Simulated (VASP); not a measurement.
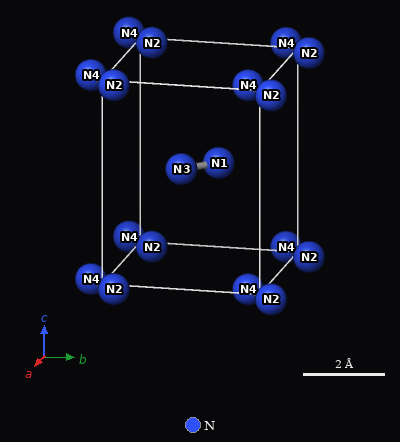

The input geometry (ball-and-stick view of the cell of the calculation, seen slightly off an axis; atoms are numbered from 1 in the order of the input). Near neighbours in the crystal (not all of them lie inside the picture): N has 1 N at 1.09 Å.

# Run report: N, single-point calculation at one volume of an equation of state

The run: single-point calculation at one volume of an equation of state of N (P4₂/mnm, 4 atoms in the cell). Method and program: Kohn-Sham DFT of a periodic cell, PBEsol, VASP PAW PBE potentials, recommended, no spin polarisation (VASP 6.6.1).

The structure derives from a Materials Project entry. Its volume is 0.97 times that of the source entry. It belongs to a series of runs on one base structure; here: grid = ENCUT=900 k=10x10x7 ISMEAR=0 SIGMA=0.02 PREC=Accurate EDIFF=1e-08 LREAL=False ADDGRID=False LASPH=True; volume scaled by 0.97.

**INCAR**
```
PREC = Accurate
ENCUT = 900
EDIFF = 1E-8
ISMEAR = 0
SIGMA = 0.02
LREAL = F
LASPH = T
NELM = 100
ALGO = Normal
ISIF = 2
LWAVE = F
LCHARG = F
GGA = PS
ADDGRID = F
```

**KPOINTS**
```
regular mesh
0
Gamma
  10 10 7
```

**POSCAR**
```
N
1.0
    4.0428059981      0.0000000000      0.0000000000
    0.0000000000      4.0428059981      0.0000000000
    0.0000000000      0.0000000000      5.2919104341
N
4
Direct
    0.4042752000      0.5957248000      0.5000000000
    0.0957248000      0.0957248000      0.0000000000
    0.5957248000      0.4042752000      0.5000000000
    0.9042752000      0.9042752000      0.0000000000
```

Launch command:
```bash
cat potpaw_PBE.64/N/POTCAR > POTCAR
mpirun -np 1 vasp_std > vasp.out
```

**OSZICAR**
```
N       E                     dE             d eps       ncg     rms          rms(c)
DAV:   1     0.139737996310E+03    0.13974E+03   -0.11853E+04  2352   0.184E+03
DAV:   2    -0.222163301616E+02   -0.16195E+03   -0.15757E+03  3144   0.367E+02
DAV:   3    -0.357157684811E+02   -0.13499E+02   -0.13435E+02  3246   0.117E+02
DAV:   4    -0.358333034084E+02   -0.11753E+00   -0.11733E+00  2584   0.126E+01
DAV:   5    -0.358348071474E+02   -0.15037E-02   -0.15035E-02  2958   0.131E+00    0.114E+01
DAV:   6    -0.344576705468E+02    0.13771E+01   -0.20153E+00  2856   0.128E+01    0.656E+00
DAV:   7    -0.341339103132E+02    0.32376E+00   -0.13049E+00  2864   0.106E+01    0.180E+00
DAV:   8    -0.341278530316E+02    0.60573E-02   -0.11252E-01  2820   0.292E+00    0.291E-01
DAV:   9    -0.341272886959E+02    0.56434E-03   -0.50998E-03  2598   0.621E-01    0.139E-01
DAV:  10    -0.341274998194E+02   -0.21112E-03   -0.56511E-04  2886   0.233E-01    0.658E-02
DAV:  11    -0.341274727558E+02    0.27064E-04   -0.56760E-05  2664   0.824E-02    0.597E-03
DAV:  12    -0.341274737817E+02   -0.10258E-05   -0.76013E-06  2706   0.261E-02    0.104E-02
DAV:  13    -0.341274743852E+02   -0.60348E-06   -0.49467E-07  2730   0.713E-03    0.429E-04
DAV:  14    -0.341274744106E+02   -0.25464E-07   -0.62928E-08  2604   0.248E-03    0.371E-04
DAV:  15    -0.341274743882E+02    0.22405E-07   -0.54324E-09  1182   0.677E-04    0.446E-05
DAV:  16    -0.341274743872E+02    0.10523E-08   -0.71014E-10  1176   0.356E-04
   1 F= -.34127474E+02 E0= -.34127474E+02  d E =-.127275E-27
```

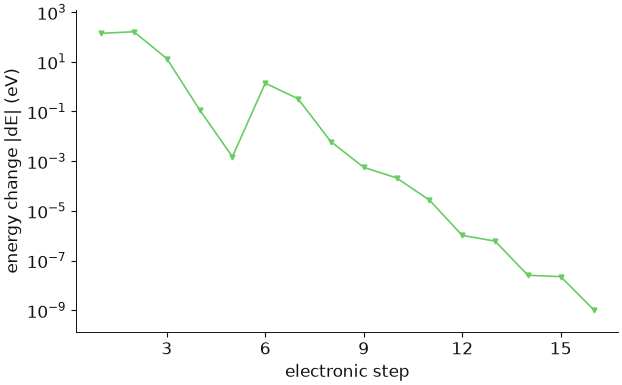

Convergence of the self-consistent field: energy change |dE| against the electronic step. It takes 16 electronic steps. The density is held fixed in the first few steps, and dE rises again when its update begins.

**Parts of OUTCAR**
```
PREC = Accurate
   ENCUT = 900
   EDIFF = 1E-8
   ISMEAR = 0
   LREAL = F
   LASPH = T
   NELM = 100
   ISIF = 2
   GGA = PS

 ion  position               nearest neighbor table
   1  0.404  0.596  0.500-   3 1.09
   2  0.096  0.096  0.000-   4 1.09
   3  0.596  0.404  0.500-   1 1.09
   4  0.904  0.904  0.000-   2 1.09

  LATTYP: Found a simple tetragonal cell.
 ALAT       =     4.0428059981
 C/A-ratio  =     1.3089696702

  Lattice vectors:

 A1 = (   4.0428059981,   0.0000000000,   0.0000000000)
 A2 = (   0.0000000000,   4.0428059981,   0.0000000000)
 A3 = (   0.0000000000,   0.0000000000,   5.2919104341)

Analysis of symmetry for initial positions (statically):
=====================================================================
 Subroutine PRICEL returns:
 Original cell was already a primitive cell.

 Routine SETGRP: Setting up the symmetry group for a
 simple tetragonal supercell.

 Subroutine GETGRP returns: Found 16 space group operations
 (whereof  8 operations were pure point group operations)
 out of a pool of 16 trial point group operations.

The static configuration has the point symmetry D_2h.
 The point group associated with its full space group is D_4h.

Analysis of symmetry for dynamics (positions and initial velocities):
=====================================================================
 Subroutine PRICEL returns:
 Original cell was already a primitive cell.

 Routine SETGRP: Setting up the symmetry group for a
 simple tetragonal supercell.

 Subroutine GETGRP returns: Found 16 space group operations
 (whereof  8 operations were pure point group operations)
 out of a pool of 16 trial point group operations.

The dynamic configuration has the point symmetry D_2h.
 The point group associated with its full space group is D_4h.

 Subroutine INISYM returns: Found 16 space group operations
 (whereof  8 operations are pure point group operations),
 and found     1 'primitive' translations

----------------------------------------------------------------------------------------

                                     Primitive cell

  volume of cell :      86.4925

  direct lattice vectors                    reciprocal lattice vectors
     4.042805998  0.000000000  0.000000000     0.247352952  0.000000000  0.000000000
     0.000000000  4.042805998  0.000000000     0.000000000  0.247352952  0.000000000
     0.000000000  0.000000000  5.291910434     0.000000000  0.000000000  0.188967673

  length of vectors
     4.042805998  4.042805998  5.291910434     0.247352952  0.247352952  0.188967673

  position of ions in fractional coordinates (direct lattice)
     0.404275200  0.595724800  0.500000000
     0.095724800  0.095724800  0.000000000
     0.595724800  0.404275200  0.500000000
     0.904275200  0.904275200  0.000000000

  ion indices of the primitive-cell ions
   primitive index   ion index
                 1           1
                 2           2
                 3           3
                 4           4

----------------------------------------------------------------------------------------

 KPOINTS: regular mesh

Automatic generation of k-mesh.
 Grid dimensions read from file:
 generate k-points for:   10   10    7

 Generating k-lattice:

  Cartesian coordinates                     Fractional coordinates (reciprocal lattice)
     0.024735295  0.000000000  0.000000000     0.100000000  0.000000000  0.000000000
     0.000000000  0.024735295  0.000000000     0.000000000  0.100000000  0.000000000
     0.000000000  0.000000000  0.026995382     0.000000000  0.000000000  0.142857143

  Length of vectors
     0.024735295  0.024735295  0.026995382

  Shift w.r.t. Gamma in fractional coordinates (k-lattice)
     0.000000000  0.000000000  0.000000000

 Subroutine IBZKPT returns following result:
 ===========================================

 Found     84 irreducible k-points:

 Following reciprocal coordinates:
            Coordinates               Weight
  0.000000  0.000000  0.000000      1.000000
  0.100000  0.000000  0.000000      4.000000
  0.200000  0.000000  0.000000      4.000000
  0.300000  0.000000  0.000000      4.000000
  0.400000  0.000000  0.000000      4.000000
  0.500000  0.000000  0.000000      2.000000
  0.100000  0.100000  0.000000      4.000000
  0.200000  0.100000  0.000000      8.000000
  0.300000  0.100000  0.000000      8.000000
  0.400000  0.100000  0.000000      8.000000
  0.500000  0.100000  0.000000      4.000000
  0.200000  0.200000  0.000000      4.000000
  0.300000  0.200000  0.000000      8.000000
  0.400000  0.200000  0.000000      8.000000
  0.500000  0.200000  0.000000      4.000000
  0.300000  0.300000  0.000000      4.000000
  0.400000  0.300000  0.000000      8.000000
  0.500000  0.300000  0.000000      4.000000
  0.400000  0.400000  0.000000      4.000000
  0.500000  0.400000  0.000000      4.000000
  0.500000  0.500000  0.000000      1.000000
  0.000000  0.000000  0.142857      2.000000
  0.100000  0.000000  0.142857      8.000000
  0.200000  0.000000  0.142857      8.000000
 [... further k-points ...]
   k-points           NKPTS =     84   k-points in BZ     NKDIM =     84   number of bands    NBANDS=     14
   number of dos      NEDOS =    301   number of ions     NIONS =      4
   total plane-waves  NPLWV =  86400
   dimension x,y,z NGX =    40 NGY =   40 NGZ =   54
   dimension x,y,z NGXF=    80 NGYF=   80 NGZF=  108
   ions per type =               4
   NGX,Y,Z   is equivalent  to a cutoff of  16.45, 16.45, 16.96 a.u.
   NGXF,Y,Z  is equivalent  to a cutoff of  32.90, 32.90, 33.93 a.u.
 SYSTEM =  unknown system
   PREC   = accura    normal or accurate (medium, high low for compatibility)
   ISTART =      0    job   : 0-new  1-cont  2-samecut
   ICHARG =      2    charge: 1-file 2-atom 10-const
   ISPIN  =      1    spin polarized calculation?
   LNONCOLLINEAR =      F non collinear calculations
   LSORBIT =      F    spin-orbit coupling
   LASPH  =      T    aspherical Exc in radial PAW
   ENCUT  =  900.0 eV  66.15 Ry    8.13 a.u.   9.89  9.89 12.94*2*pi/ulx,y,z
   NELM   =    100;   NELMIN=  2; NELMDL= -5     # of ELM steps
   EDIFF  = 0.1E-07   stopping-criterion for ELM
   LREAL  =      F    real-space projection
   EDIFFG = 0.1E-06   stopping-criterion for IOM
   NSW    =      0    number of steps for IOM
   IBRION =     -1    ionic relax: 0-MD 1-quasi-New 2-CG
   NFREE  =      0    steps in history (QN), initial steepest desc. (CG)
   ISIF   =      2    stress and relaxation
   ISYM   =      2    0-nonsym 1-usesym 2-fastsym
   POTIM  = 0.5000    time-step for ionic-motion
   TEBEG  =    0.0;   TEEND  =   0.0 temperature during run
   PSTRESS=    0.0 pullay stress
   NELECT =      20.0000    total number of electrons
   NUPDOWN=      -1.0000    fix difference up-down
   EMIN   =  10.00;   EMAX   =-10.00  energy-range for DOS
   EFERMI =   0.00;   METHOD = LEGACY
   ISMEAR =     0;   SIGMA  =   0.02  broadening in eV -4-tet -1-fermi 0-gaus
   EFERMI_NEDOS =   21; number of points for ismear=-14 and -15
   IALGO  =     38    algorithm
   IMIX   =      4    mixing-type and parameters
     AMIX     =   0.40;   BMIX     =  1.00
     AMIX_MAG =   1.60;   BMIX_MAG =  1.00
  volume/ion in A,a.u.               =      21.62       145.92
  Fermi-wavevector in a.u.,A,eV,Ry     =   1.004829  1.898851 13.737542  1.009681
  Thomas-Fermi vector in A             =   2.137470
   LORBIT       =      0    0 simple, 1 ext, 2 COOP (PROOUT), +10 PAW based schemes
   GGA     = PS    functional components
   LHFCALC =     F    Hartree Fock is set to
   AEXX    =    0.0000 exact exchange contribution
   IVDW    =     0    specifies the selected vdW correction
   LEPSILON=     F    determine dielectric tensor
   LRPA    =     F    only Hartree local field effects (RPA)
 non-spin polarized calculation
 Gauss-broadening in eV      SIGMA  =   0.02
  energy-cutoff  :      900.00
  volume of cell :       86.49
 maximum number of plane-waves:      5336
 NGX is ok and might be reduce to    40
   NGX = 19   NGY = 19   NGZ = 25

 number of electron      20.0000000 magnetization

 Free energy of the ion-electron system (eV)
  ---------------------------------------------------
  ext. energy  EPLUGINS =         0.00000000
  ---------------------------------------------------
  free energy    TOTEN  =       -34.12747439 eV

  energy without entropy =      -34.12747439  energy(sigma->0) =      -34.12747439

 E-fermi :  -6.1151     XC(G=0):  -6.6053     alpha+bet : -4.0182

 val. band max:       -6.2628499224   @ k =   0.5000   0.5000   0.4286
 cond. band min:       0.6301289631   @ k =   0.0000   0.0000   0.0000
 fundamental gap:      6.8929788855
 Fermi energy:        -6.1150904955

 k-point     1 :       0.0000    0.0000    0.0000
  band No.  band energies     occupation
      1     -24.8302      2.00000
      2     -24.7619      2.00000
      3      -9.5317      2.00000
      4      -9.5317      2.00000
      5      -8.4678      2.00000
      6      -7.8639      2.00000
      7      -7.8639      2.00000
      8      -7.7677      2.00000
      9      -7.3403      2.00000
     10      -6.4723      2.00000
     11       0.6301      0.00000
     12       1.5645      0.00000
     13       1.9539      0.00000
     14       1.9539      0.00000

 k-point     2 :       0.1000    0.0000    0.0000
  band No.  band energies     occupation
      1     -24.8273      2.00000
      2     -24.7623      2.00000
      3      -9.5590      2.00000
      4      -9.5564      2.00000
      5      -8.4478      2.00000
      6      -7.9328      2.00000
      7      -7.8813      2.00000
      8      -7.7811      2.00000
      9      -7.2331      2.00000
     10      -6.4582      2.00000
     11       0.7077      0.00000
     12       1.6053      0.00000
     13       1.9308      0.00000
     14       1.9345      0.00000

 k-point     3 :       0.2000    0.0000    0.0000
  band No.  band energies     occupation
      1     -24.8192      2.00000
      2     -24.7639      2.00000
      3      -9.6295      2.00000
      4      -9.6228      2.00000
      5      -8.3903      2.00000
      6      -8.0348      2.00000
      7      -7.9245      2.00000
      8      -7.8212      2.00000
      9      -7.0234      2.00000
     10      -6.4300      2.00000
     11       0.9203      0.00000
     12       1.7056      0.00000
     13       1.8719      0.00000
     14       1.8831      0.00000

 k-point     4 :       0.3000    0.0000    0.0000
  band No.  band energies     occupation
      1     -24.8076      2.00000
      2     -24.7674      2.00000
      3      -9.7146      2.00000
      4      -9.7070      2.00000
      5      -8.3026      2.00000
      6      -8.0921      2.00000
      7      -7.9779      2.00000
      8      -7.8874      2.00000
      9      -6.8122      2.00000
     10      -6.4159      2.00000
     11       1.2127      0.00000
     12       1.8024      0.00000
     13       1.8052      0.00000
     14       1.8176      0.00000

 k-point     5 :       0.4000    0.0000    0.0000
  band No.  band energies     occupation
      1     -24.7948      2.00000
      2     -24.7736      2.00000
      3      -9.7811      2.00000
      4      -9.7765      2.00000
      5      -8.1959      2.00000
      6      -8.1003      2.00000
      7      -8.0305      2.00000
      8      -7.9768      2.00000
      9      -6.6368      2.00000
     10      -6.4389      2.00000
     11       1.5080      0.00000
     12       1.7506      0.00000
     13       1.7615      0.00000
     14       1.8299      0.00000

 [... the levels of 18 k-points are left out ...]

 k-point    24 :       0.2000    0.0000    0.1429
  band No.  band energies     occupation
      1     -24.8164      2.00000
      2     -24.7666      2.00000
      3      -9.6309      2.00000
      4      -9.6242      2.00000
      5      -8.3771      2.00000
      6      -8.0690      2.00000
      7      -7.9232      2.00000
      8      -7.8239      2.00000
      9      -6.9793      2.00000
     10      -6.4499      2.00000
     11       0.9497      0.00000
     12       1.6289      0.00000
     13       1.8808      0.00000
     14       1.8986      0.00000

 [... further k-points ...]

------------------------ aborting loop because EDIFF is reached ----------------------------------------

  FORCE on cell =-STRESS in cart. coord.  units (eV):
  Direction    XX          YY          ZZ          XY          YZ          ZX
  --------------------------------------------------------------------------------------
  -------------------------------------------------------------------------------------
  Total        2.9894935      2.9894935      0.2005457      0.0000000      0.0000000      0.0000000
  in kB       55.3770617     55.3770617      3.7148865      0.0000000      0.0000000      0.0000000
  external PRESSURE =      38.1563366 kB  Pullay stress =       0.0000000 kB

 VOLUME and BASIS-vectors are now :
 -----------------------------------------------------------------------------
  energy-cutoff  :      900.00
  volume of cell :       86.49
      direct lattice vectors                 reciprocal lattice vectors
     4.042805998  0.000000000  0.000000000     0.247352952  0.000000000  0.000000000
     0.000000000  4.042805998  0.000000000     0.000000000  0.247352952  0.000000000
     0.000000000  0.000000000  5.291910434     0.000000000  0.000000000  0.188967673

 POSITION                                       TOTAL-FORCE (eV/Angst)
 -----------------------------------------------------------------------------------
      1.63441      2.40840      2.64596        -1.804763      1.804763      0.000000
      0.38700      0.38700      0.00000         1.804763      1.804763      0.000000
      2.40840      1.63441      2.64596         1.804763     -1.804763      0.000000
      3.65581      3.65581      0.00000        -1.804763     -1.804763     -0.000000
 -----------------------------------------------------------------------------------
    total drift:                                0.000000      0.000000     -0.000000

  FREE ENERGIE OF THE ION-ELECTRON SYSTEM (eV)
  ---------------------------------------------------
  free  energy   TOTEN  =       -34.1274743872 eV

  energy  without entropy=      -34.1274743872  energy(sigma->0) =      -34.12747439
```

**CONTCAR**
```
N
   1.00000000000000
     4.0428059981000004    0.0000000000000000    0.0000000000000000
     0.0000000000000000    4.0428059981000004    0.0000000000000000
     0.0000000000000000    0.0000000000000000    5.2919104341000001
  N
     4
Direct
     0.4042752000000007    0.5957247999999993    0.5000000000000000
     0.0957247999999993    0.0957247999999993    0.0000000000000000
     0.5957247999999993    0.4042752000000007    0.5000000000000000
     0.9042752000000007    0.9042752000000007    0.0000000000000000

  0.00000000E+00  0.00000000E+00  0.00000000E+00
  0.00000000E+00  0.00000000E+00  0.00000000E+00
  0.00000000E+00  0.00000000E+00  0.00000000E+00
  0.00000000E+00  0.00000000E+00  0.00000000E+00
```

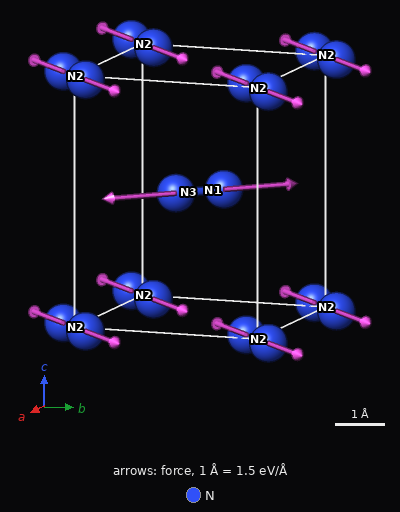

Forces on the atoms as pink arrows (ball-and-stick view of the cell of the calculation, seen slightly off an axis; atoms are numbered from 1 in the order of the input). The largest act on all 4 N atoms (2.55 eV/Å). The geometry is not a stationary point of this energy.

**Summary**

```tsv
quantity	value
outcome	converged
space group (tolerance 0.01 Å)	P4₂/mnm (136)
electrons treated	20
free energy	−34.1275 eV
Fermi energy	−6.115 eV
gap on the k-point mesh	6.89 eV
pressure	3.82 GPa
largest force (length of the vector)	2.552 eV/Å
hardware	1 thread of Intel Xeon @ 2.50GHz (Skylake/Cascade Lake), 64 GiB of memory available, shared host
wall time	2.3 min
peak memory	0.37 GiB
```
